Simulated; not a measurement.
**Run report: LiAu, single-point calculation**

System: LiAu (2 atoms in the cell).
Method: DFT, PBE, plane waves, PAW, no spin polarisation.

The structure derives from a Materials Project entry. Figures and captions count atoms from 1; the log counts them from 0 in places.

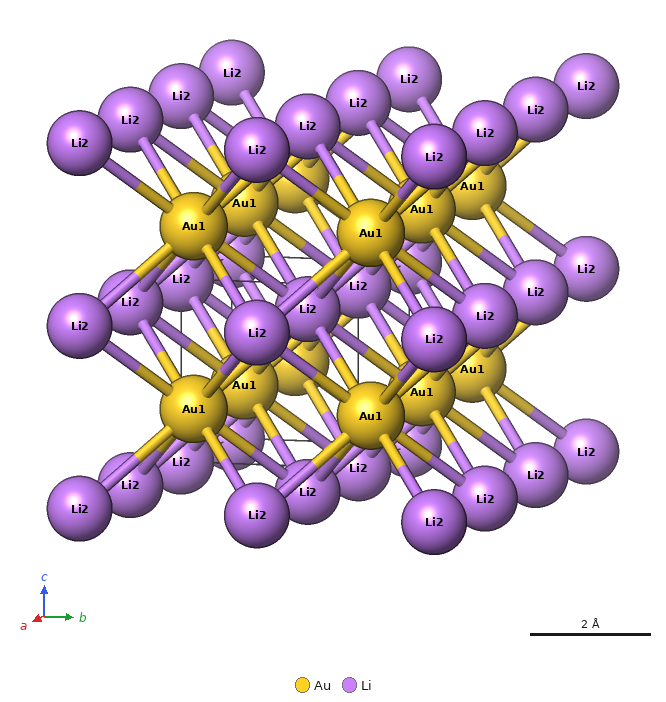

The structure as given in the input (ball-and-stick view of the cell of the calculation, repeated 3 × 2 × 2, seen slightly off an axis; atoms are numbered from 1 in the order of the input). An atom can appear more than once, as a periodic image.

Input
```yaml
crystal:
  lattice:
    - [3.0839475442, 0.0, 0.0]
    - [0.0, 3.0839475442, 0.0]
    - [0.0, 0.0, 3.0839475442]
  atoms:
    - { symbol: Au, position: [0.5, 0.5, 0.5] }
    - { symbol: Li, position: [0.0, 0.0, 0.0] }
basis:
  ecutwfc: 420
  ecutrho_ratio: 4
kpoints:
  mp_grid: { grid: [12, 12, 12] }
hamiltonian:
  xc: pbe
scf:
  occupations: { method: gaussian, width: 0.05 }
  mixing: { algorithm: msr1, beta: 0.3, ndim: 8 }
output:
  forces: true
  stress: true
```

Run on 4 threads of Arm Neoverse V1, 24 GiB of memory available, shared host.

Launched with:
```bash
dft run input.yaml --threads 4 --pin off --max-ram 9216MiB --backend cpu --events-out ev --progress --plain --runs-dir out
```

The program's output
```
Engine: dft, aarch64-unknown-linux-gnu
Pseudopotentials: kind: paw
Pseudopotential: Au, paw, valence charge 19, recommended cutoff 420 eV (normal), Au.paw
Pseudopotential: Li, paw, valence charge 3, recommended cutoff 420 eV (normal), Li.paw
Functional definition: PBE
  parameter kappa = 0.804
  parameter beta = 0.06672455060314922
  exchange = pbe_x(kappa = kappa, mu = beta*pi^2/3)
  correlation = pbe_c(beta = beta)
Crystal: 2 atoms, lattice volume = 29.331 Å³
Basis set: ecut = 420 eV, 587 PW (Γ), exchange–correlation on 48×48×48 points (8 copies of the dense FFT grid, shifted against one another)
Bands: 15, of which v1, the nominal top of the filled ones, is band 11 counted from 1 (10 counted from 0)
Symmetry: 48 space group operations
Space group: Pm-3m (ITA 221), of the structure as read, at distance tolerance 3.1e-5 Å
k-points: 84 of 1728
Non-local potential: Au, projectors of the file, l = 0: 3, l = 1: 2, l = 2: 2, l = 3: 1
Non-local potential: Li, projectors of the file, l = 0: 3, l = 1: 2, l = 2: 1
PAW form: soft (Blöchl's): semilocal exchange-correlation on the pseudo side does not see the compensation charge
PAW one-centre angular grid: Au, 590 points (default); XC on 64 Gauss nodes
PAW one-centre angular grid: Li, 110 points (default); XC on 64 Gauss nodes
Initial density: superposition of atomic densities (neutral atoms: chi_scale 0, normalization atom), corrected by the library's trained network
Initial wavefunctions: pseudopotential atomic-orbital guess
Functional: x = pbe(κ = 0.804, μ = 0.2195149727645171), c = pbe(β = 0.06672455060314922)
SCF iter   1: F=—  HF=-13355.103621 eV  |F-HF|=—  |Δ(HF+E_count)|=         —  Δρ=1.67e-3  dr2=4.07e-4  ethr=1.77e-3  ⟨swp⟩=5.3  Hψ=5902  notcnv=0
preconditioner: auto → none  [insulator: Δε(μ)=0.092 eV  Ē_g=11.270 eV  σ=0.050 eV  W_gap=0.78  n_scr=6 (ndim 8)  ℏωp=23.8 eV  f_vac=0.000  D(μ)=0.29/eV (n_scr^D=0)  ε∞_Penn≈5.4]
SCF iter   2: F=—  HF=-13355.104030 eV  |F-HF|=—  |Δ(HF+E_count)|=   4.09e-4  Δρ=9.98e-4  dr2=7.15e-5  ethr=1.85e-6  ⟨swp⟩=2.0  Hψ=2465  notcnv=0
SCF iter   3: F=—  HF=-13355.104087 eV  |F-HF|=—  |Δ(HF+E_count)|=   5.73e-5  Δρ=5.59e-4  dr2=2.42e-5  ethr=3.25e-7  ⟨swp⟩=1.0  Hψ=1252  notcnv=0
iter 4 did not close the SCF: its close was put off for the readings that it lacked (scf_convergence_deferred on its scf_iter line)
SCF iter   4: F=-13355.104114 eV  HF=-13355.104114 eV  |F-HF|=3.00e-8  |Δ(HF+E_count)|=   2.64e-5  Δρ=2.11e-5  dr2=4.57e-8  ethr=1.10e-7  ⟨swp⟩=2.1  Hψ=1690  notcnv=0
iter 5 did not close the SCF: its close was put off for the readings that it lacked (scf_convergence_deferred on its scf_iter line)
SCF iter   5: F=-13355.104114 eV  HF=-13355.104114 eV  |F-HF|=2.63e-9  |Δ(HF+E_count)|=   1.39e-8  Δρ=6.43e-6  dr2=5.01e-9  ethr=2.08e-10  ⟨swp⟩=2.0  Hψ=2103  notcnv=0
SCF iter   6: F=-13355.104114 eV  HF=-13355.104114 eV  |F-HF|=1.76e-10  |Δ(HF+E_count)|=   4.26e-9  Δρ=1.86e-6  dr2=2.18e-10  ethr=2.28e-11  ⟨swp⟩=2.0  Hψ=3768  notcnv=0
SCF 1 converged in 6 iterations: F = -13355.104114 eV  dr2 = 2.18e-10
  greatest PAW one-centre occupation: 1.000 electrons in one spin orbital (limit 2), on the Au atom at site 0 (counted from 0), in its partial waves of l = 0
```

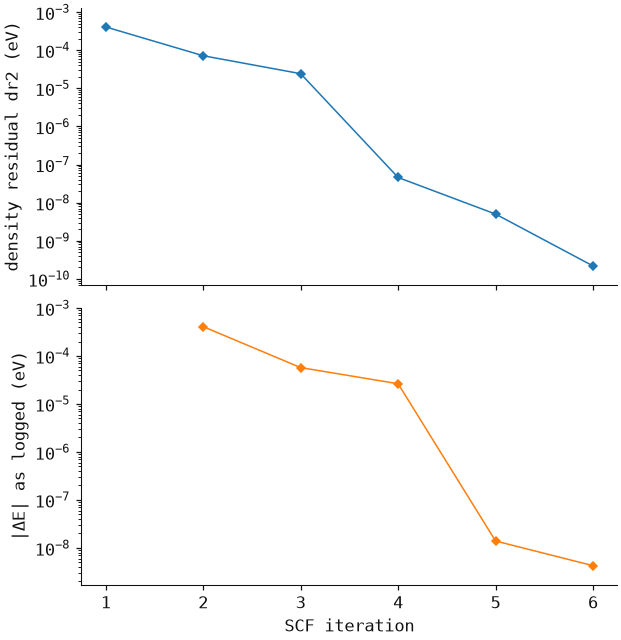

Convergence of the self-consistent field: density residual dr2 and size of the energy change against the SCF iteration. The residual falls at every step.

```
SCF converged after 6 iterations
Free energy (F): -13355.104114 eV
Harris-Foulkes:  -13355.104114 eV  (|F-HF|=1.76e-10)
Internal energy: -13355.103730 eV  (E = F + TS)
E sigma→0 (E₀):  -13355.103922 eV
Entropy (-TS):   -0.000383 eV (-0.192 meV/atom)
Fermi energy:    13.026264 eV
--- Per-component energies (eV) ---
  E_band       = -405.399731
  E_kinetic    = 628.522303
  E_local      = -2374.490146  (includes V_loc(G=0)·N_el)
  E_nonlocal   = 39.468934
  E_hartree    = 982.898103
  E_xc         = -239.793286
  E_vxc        = -290.386432  (∫ρ·V_xc dr)
  E_paw        = -9727.402765  (= ΣΔE_a)
  E_vpaw       = -374.312346  (= ΣTr[D̂ρ^β])
  E_aug_tail   = 0.001491  (compensation charges beyond the density's cutoff)
  E_ewald      = -2664.308364
  E_smearing   = -0.000383  (= −TS)
  E_closure    = 0.000000  (closes the sum)
  Σ components = -13355.104114   (vs F -13355.104114, Δ=0.00e0)
--- Forces (eV/Å), atoms counted from 1 ---
  atom   1  Au     0.00000000     0.00000000     0.00000000
  atom   2  Li    -0.00000000     0.00000000     0.00000000
  max |Σ_I F_I| component: 4.97e-29 eV/Å
--- Stress (GPa, compression-positive) ---
        2.234178       0.000000       0.000000
        0.000000       2.234178       0.000000
       -0.000000       0.000000       2.234178
  P = ⅓ Tr σ = 2.2342 GPa (22.342 kbar)
```

Summary

| quantity | value |
| --- | --- |
| outcome | converged |
| space group (tolerance 0.01 Å) | Pm-3m (221) |
| electrons treated | 22 |
| free energy | −13355.1041 eV |
| Fermi energy | 13.026 eV |
| pressure | 2.23 GPa |
| largest force (length of the vector) | under 0.001 eV/Å |
| wall time | 0.7 s (CPU time 2.2 s) |
| peak memory | 0.31 GiB |

Remarks

Settings chosen away from the usual ones: scf.mixing.algorithm = "msr1", scf.mixing.beta = 0.3, scf.mixing.ndim = 8. Spin–orbit coupling is left out, which matters for Au.
